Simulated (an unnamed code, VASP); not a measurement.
# Cross-check of Na4WO5 (Na4WO5 (P-1)) between VASP and the unnamed code

Wanted: the spread between two codes on one cell, functional and k mesh. The structure shown is the end of the unnamed-code relaxation below.

Method: plane waves, with VASP 6.6.1 beside it; single point at r2SCAN, in the unnamed code.

**1. The structure**

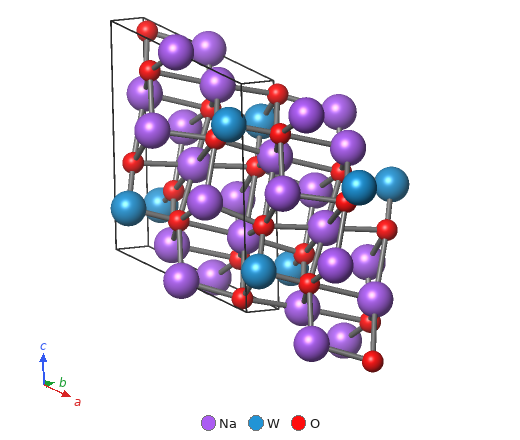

The starting structure, seen slightly off an axis (sodium purple, tungsten blue, oxygen red). 2×1×1 cells are drawn. Some periodic images of atoms are drawn too.

**2. The unnamed code: relaxation, r2SCAN**

The unnamed code runs on its default PAW (the set named soft_2) files.

This run makes the geometry at which the two programs are then compared.

Contents of input.yaml:

```yaml
crystal:
  lattice:
    - [5.6231689, 0.0, 0.0]
    - [-1.1789633, 5.5216802, 0.0]
    - [-2.7634246, -2.2932878, 7.6115089]
  atoms:
    - { symbol: Na, position: [0.69341106, 0.48649547, 0.90390602] }
    - { symbol: Na, position: [0.87850902, 0.49131834, 0.29271627] }
    - { symbol: Na, position: [0.69659269, 0.00153788, 0.39725404] }
    - { symbol: Na, position: [0.30340731, 0.99846212, 0.60274596] }
    - { symbol: Na, position: [0.30658894, 0.51350453, 0.09609398] }
    - { symbol: Na, position: [0.5, 0.5, 0.5] }
    - { symbol: Na, position: [0.5, 0.0, 0.0] }
    - { symbol: Na, position: [0.12149098, 0.50868166, 0.70728373] }
    - { symbol: W, position: [0.89772612, 0.99687389, 0.79263329] }
    - { symbol: W, position: [0.10227388, 0.00312611, 0.20736671] }
    - { symbol: O, position: [0.24157231, 0.21397573, 0.8438737] }
    - { symbol: O, position: [0.75842769, 0.78602427, 0.1561263] }
    - { symbol: O, position: [0.90741874, 0.77863041, 0.59734582] }
    - { symbol: O, position: [0.09258126, 0.22136959, 0.40265418] }
    - { symbol: O, position: [0.4371822, 0.22147801, 0.24166162] }
    - { symbol: O, position: [0.5628178, 0.77852199, 0.75833838] }
    - { symbol: O, position: [0.07781619, 0.8063084, 0.9629814] }
    - { symbol: O, position: [0.92218381, 0.1936916, 0.0370186] }
    - { symbol: O, position: [0.26062029, 0.78853887, 0.31689412] }
    - { symbol: O, position: [0.73937971, 0.21146113, 0.68310588] }
basis:
  ecutwfc: 500
  xc_grid: 2
hamiltonian:
  xc: r2scan
kpoints:
  mp_grid: { grid: [6, 5, 4] }
scf:
  occupations: { method: fixed }
  max_iter: 100
relax:
  f_tol: 0.005
  max_steps: 60
  cell: {}
output:
  forces: true
  stress: true
checkpoint:
  write: "../cell.run"
  compress: false
  write_wavefunctions: false
  write_every: 100000
```

The run is started by

```
$ dft run input.yaml --threads 4 --pin off --max-ram 6594MiB --backend cpu --events-out ev --progress --plain --runs-dir out
```

Numbers of over 12 decimals in the logs are rounded to 6 here.

The program printed:

```text
Engine: dft, x86_64-unknown-linux-gnu
Pseudopotentials: kind: paw
Pseudopotential: Na, paw, valence charge 9, recommended cutoff 500 eV (meta_gga), Na.paw
Pseudopotential: W, paw, valence charge 14, recommended cutoff 500 eV (meta_gga), W.paw
Pseudopotential: O, paw, valence charge 6, recommended cutoff 500 eV (meta_gga), O.paw
Functional definition: r2SCAN
  parameter k0 = 0.174
  parameter k1 = 0.065
  parameter a1 = 4.9479
  exchange = r2scan_x(k0 = k0, k1 = k1, a1 = a1)
  correlation = r2scan_c
Crystal: 20 atoms, lattice volume = 236.332 Å³
Basis set: ecut = 500 eV, 5987 PW (Γ), exchange–correlation on 90×90×128 points (8 copies of the dense FFT grid, shifted against one another)
Bands: 100, of which v1, the nominal top of the filled ones, is band 80 counted from 1 (79 counted from 0)
Symmetry: 2 space group operations
Space group: P-1 (ITA 2), of the structure as read, at distance tolerance 6.2e-5 Å
k-points: 62 of 120
Non-local potential: Na, projectors of the file, l = 0: 3, l = 1: 2, l = 2: 1
Non-local potential: W, projectors of the file, l = 0: 3, l = 1: 2, l = 2: 2, l = 3: 1
Non-local potential: O, projectors of the file, l = 0: 2, l = 1: 2, l = 2: 1
PAW form: soft (Blöchl's): semilocal exchange-correlation on the pseudo side does not see the compensation charge
PAW frozen core: Na, regenerated for the run's functional (the file was generated under x = pbe(κ = 0.804, μ = 0.219515), c = pbe(β = 0.066725))
PAW frozen core: W, regenerated for the run's functional (the file was generated under x = pbe(κ = 0.804, μ = 0.219515), c = pbe(β = 0.066725))
PAW frozen core: O, regenerated for the run's functional (the file was generated under x = pbe(κ = 0.804, μ = 0.219515), c = pbe(β = 0.066725))
PAW one-centre angular grid: Na, 302 points (default); XC on 339 of its mesh's 2595 points in the sphere
PAW one-centre angular grid: W, 590 points (default); XC on 160 Gauss nodes
PAW one-centre angular grid: O, 302 points (default); XC on 160 Gauss nodes
Initial density: superposition of atomic densities (neutral atoms: chi_scale 0, normalization atom), corrected by the library's trained network
Initial wavefunctions: pseudopotential atomic-orbital guess
Functional: x = r2scan, c = r2scan; τ floored in thin density (d = 2e-4 eV/Å³)
SCF iter   1: F=—  HF=-38406.588928 eV  |F-HF|=—  |Δ(HF+E_count)|=         —  Δρ=1.18e-2  dr2=3.86e-1  dr2_τ=8.02e-1  ethr=1.77e-3  ⟨swp⟩=4.0  Hψ=17216  notcnv=0  defer=871
preconditioner: auto → Resta (q_TF=auto, 2.557 Å⁻¹)  ε∞=2.9  [insulator: Δε(μ)=4.126 eV  Ē_g=20.027 eV  n_scr=74 (ndim 8)  ℏωp=27.3 eV  f_vac=0.077  ε∞_Penn≈2.9]
SCF iter   2: F=—  HF=-38406.845246 eV  |F-HF|=—  |Δ(HF+E_count)|=   2.56e-1  Δρ=5.84e-3  dr2=3.70e-2  dr2_τ=2.85e-2  ethr=2.41e-4  ⟨swp⟩=4.0  Hψ=11880  notcnv=0  defer=1116
SCF iter   3: F=—  HF=-38406.845546 eV  |F-HF|=—  |Δ(HF+E_count)|=   3.00e-4  Δρ=2.57e-3  dr2=1.07e-2  dr2_τ=1.32e-3  ethr=2.32e-5  ⟨swp⟩=2.0  Hψ=7937  notcnv=0  defer=1053
automatic band count: iteration 3 solves 99 bands in place of 100: the levels show a gap, and the empty bands left out lie too high to hold charge; the band table lists the bands solved (type scf.n_extra_bands for more)
SCF iter   4: F=—  HF=-38406.845711 eV  |F-HF|=—  |Δ(HF+E_count)|=   1.65e-4  Δρ=1.33e-3  dr2=2.21e-3  dr2_τ=3.00e-4  ethr=6.68e-6  ⟨swp⟩=2.0  Hψ=7004  notcnv=0  defer=1054
SCF iter   5: F=—  HF=-38406.845793 eV  |F-HF|=—  |Δ(HF+E_count)|=   8.18e-5  Δρ=4.10e-4  dr2=2.34e-4  dr2_τ=4.41e-5  ethr=1.38e-6  ⟨swp⟩=2.0  Hψ=7869  notcnv=0  defer=1036
SCF iter   6: F=—  HF=-38406.845781 eV  |F-HF|=—  |Δ(HF+E_count)|=   1.24e-5  Δρ=9.10e-5  dr2=1.14e-5  dr2_τ=1.70e-6  ethr=1.46e-7  ⟨swp⟩=2.0  Hψ=7807  notcnv=0  defer=805
SCF iter   7: F=—  HF=-38406.845564 eV  |F-HF|=—  |Δ(HF+E_count)|=   2.17e-4  Δρ=4.14e-5  dr2=3.84e-6  dr2_τ=4.46e-7  ethr=7.10e-9  ⟨swp⟩=2.5  Hψ=10139  notcnv=0  defer=805
SCF iter   8: F=—  HF=-38406.845564 eV  |F-HF|=—  |Δ(HF+E_count)|=   3.32e-7  Δρ=1.33e-5  dr2=3.92e-7  dr2_τ=3.83e-8  ethr=2.40e-9  ⟨swp⟩=2.0  Hψ=7747  notcnv=0  defer=805
SCF iter   9: F=-38406.845564 eV  HF=-38406.845564 eV  |F-HF|=4.31e-9  |Δ(HF+E_count)|=   2.04e-9  Δρ=2.60e-6  dr2=1.46e-8  dr2_τ=1.92e-9  ethr=6.25e-11  ⟨swp⟩=4.6  Hψ=18898  notcnv=0
SCF 1 converged in 9 iterations: F = -38406.845564 eV  dr2 = 1.46e-8
  greatest PAW one-centre occupation: 1.000 electrons in one spin orbital (limit 2), on the Na atom at site 6 (counted from 0), in its partial waves of l = 0
relax step   1: F+E_penalty+E_count = -38406.84556392 eV  Δ(F+E_penalty+E_count) = +0.000e0 eV  max|allowed force component| = 2.571e-1 eV/Å  Δτ_max = 0.0000 Å  P = -0.644 GPa  Ω = 236.332 Å³  (9 SCF iters, dr2 threshold 1.00e-7 eV, accepted)
[...]
relax step   5: F+E_penalty+E_count = -38406.85698881 eV  Δ(F+E_penalty+E_count) = -5.225e-5 eV  max|allowed force component| = 9.265e-3 eV/Å  Δτ_max = 0.0027 Å  P = -0.016 GPa  Ω = 237.493 Å³  energy of the carried Pulay correction = -4.919e-4 eV  (7 SCF iters, dr2 threshold 6.48e-9 eV, accepted)
[...]
relax step   6: F+E_penalty+E_count = -38406.85703366 eV  Δ(F+E_penalty+E_count) = -4.485e-5 eV  max|allowed force component| = 3.063e-3 eV/Å  Δτ_max = 0.0015 Å  P = -0.006 GPa  Ω = 237.467 Å³  energy of the carried Pulay correction = -4.810e-4 eV  (7 SCF iters, dr2 threshold 5.36e-9 eV, accepted)
[...]
relax step   7: F+E_penalty+E_count = -38406.85752463 eV  Δ(F+E_penalty+E_count) = -4.910e-4 eV  max|allowed force component| = 3.073e-3 eV/Å  Δτ_max = 0.0000 Å  P = -0.006 GPa  Ω = 237.467 Å³  stress off target by 1.03e-2 GPa  SCF on the basis re-selected at this cell (its energy is not comparable with the rows above)  (5 SCF iters)
basis re-selected at this cell: Δ(F+E_penalty+E_count) = -4.910e-4 eV, ΔP = -0.000 GPa vs the last step (what re-selecting the basis moved, of the pressure what is left beyond the Pulay correction that the steps carried, after the strain that the cell walked since its last selection, with what the two solves' SCF thresholds leave and, on support functions, any second-order correction that the steps lacked; it is no m [...]
SCF converged after 5 iterations
Free energy (F): -38406.857525 eV
Harris-Foulkes:  -38406.857525 eV  (|F-HF|=6.55e-11)
Internal energy: -38406.857525 eV  (E = F + TS)
E sigma→0 (E₀):  -38406.857525 eV
Fermi energy:    5.690462 eV
--- Per-component energies (eV) ---
  E_band       = -2194.106111
  E_kinetic    = 3637.260074
  E_local      = -14718.767717  (includes V_loc(G=0)·N_el)
  E_nonlocal   = 1397.643807
  E_hartree    = 5217.521809
  E_xc         = -1533.794259
  E_vxc        = -2029.336345  (∫ρ·V_xc dr)
  E_paw        = -20923.152418  (= ΣΔE_a)
  E_vpaw       = -1051.046603  (= ΣTr[D̂ρ^β])
  E_aug_tail   = 0.010111  (compensation charges beyond the density's cutoff)
  E_vtau       = 135.086873  (kinetic-family band-sum trace: ∫τ·v_τ [+ j·A + Jᵃ·Aᵃ] dr)
  E_ewald      = -11481.873487
  E_core_change = -1.705445  (= ΣΔE_core)
  E_smearing   = -0.000000  (= −TS)
  E_closure    = 0.000000  (closes the sum)
  Σ components = -38406.857525   (vs F -38406.857525, Δ=0.00e0)
--- Forces (eV/Å), atoms counted from 1 ---
  atom   1  Na    -0.00135273     0.00114924     0.00014125
  atom   2  Na    -0.00012623    -0.00170680    -0.00068402
  atom   3  Na     0.00111301     0.00001732     0.00018687
  atom   4  Na    -0.00111301    -0.00001732    -0.00018687
  atom   5  Na     0.00135273    -0.00114924    -0.00014125
  atom   6  Na     0.00000000     0.00000000     0.00000000
  atom   7  Na     0.00000000     0.00000000     0.00000000
  atom   8  Na     0.00012623     0.00170680     0.00068402
  atom   9  W      0.00307336    -0.00288579    -0.00090549
  atom  10  W     -0.00307336     0.00288579     0.00090549
  atom  11  O     -0.00049944     0.00020375    -0.00005610
  atom  12  O      0.00049944    -0.00020375     0.00005610
  atom  13  O     -0.00080974     0.00086684     0.00274860
  atom  14  O      0.00080974    -0.00086684    -0.00274860
  atom  15  O      0.00082610    -0.00058162    -0.00159391
  atom  16  O     -0.00082610     0.00058162     0.00159391
  atom  17  O      0.00065586    -0.00075992    -0.00062973
  atom  18  O     -0.00065586     0.00075992     0.00062973
  atom  19  O      0.00125754    -0.00167990     0.00121967
  atom  20  O     -0.00125754     0.00167990    -0.00121967
  max |Σ_I F_I| component: 0.00e0 eV/Å
--- Stress (GPa, compression-positive) ---
       -0.006735      -0.004577      -0.003178
       -0.004575      -0.004293       0.003985
       -0.003179       0.003987      -0.007219
  P = ⅓ Tr σ = -0.0061 GPa (-0.061 kbar)
--- Relaxed structure (6 steps of the walk, 6 accepted, 1 SCFs on fresh bases) ---
  F+E_penalty+E_count = -38406.85752463 eV   max|allowed force component| = 3.073e-3 eV/Å   (the final SCF, on the basis selected at the relaxed cell)
  cell:  # Å, volume = 237.4674 Å³
    - [5.634774, -0.00346521, -0.0028515]
    - [-1.184799, 5.531615, 0.00427188]
    - [-2.771574, -2.290345, 7.619492]
  atoms:
    - { symbol: Na, position: [0.694775, 0.487207, 0.904253] }
    - { symbol: Na, position: [0.878073, 0.490251, 0.291977] }
    - { symbol: Na, position: [0.697603, 0.00192171, 0.397369] }
    - { symbol: Na, position: [0.302397, 0.998078, 0.602631] }
    - { symbol: Na, position: [0.305225, 0.512793, 0.095747] }
    - { symbol: Na, position: [0.5, 0.500000, 0.500000] }
    - { symbol: Na, position: [0.500000, 0, 0.0] }
    - { symbol: Na, position: [0.121927, 0.509749, 0.708023] }
    - { symbol: W, position: [0.897462, 0.997686, 0.793024] }
    - { symbol: W, position: [0.102538, 0.00231382, 0.206976] }
    - { symbol: O, position: [0.239798, 0.213468, 0.843678] }
    - { symbol: O, position: [0.760202, 0.786532, 0.156322] }
    - { symbol: O, position: [0.907563, 0.780087, 0.599449] }
    - { symbol: O, position: [0.092437, 0.219913, 0.400551] }
    - { symbol: O, position: [0.435740, 0.220527, 0.241533] }
    - { symbol: O, position: [0.564260, 0.779473, 0.758467] }
    - { symbol: O, position: [0.077772, 0.807743, 0.963640] }
    - { symbol: O, position: [0.922228, 0.192257, 0.036360] }
    - { symbol: O, position: [0.259781, 0.789352, 0.315890] }
    - { symbol: O, position: [0.740219, 0.210648, 0.684110] }
```

The job ended after 2 min (4 threads of Intel Xeon Platinum 8488C (Sapphire Rapids), shared host; peak memory 2 GiB).

[end of part 1 of 2]

[Lines on the potential files, build, host, timing and source positions are cut from VASP's logs without a mark.]

[Logs are printed without paths, hosts, clocks, repeated set-up lines and the standing remarks that a program may print on its own settings, such as how far it seeks lower states.]

[Hosts, paths, dates, database ids (printed as entryN), source tags and the programs' standing remarks are cut or masked in the printed files.]
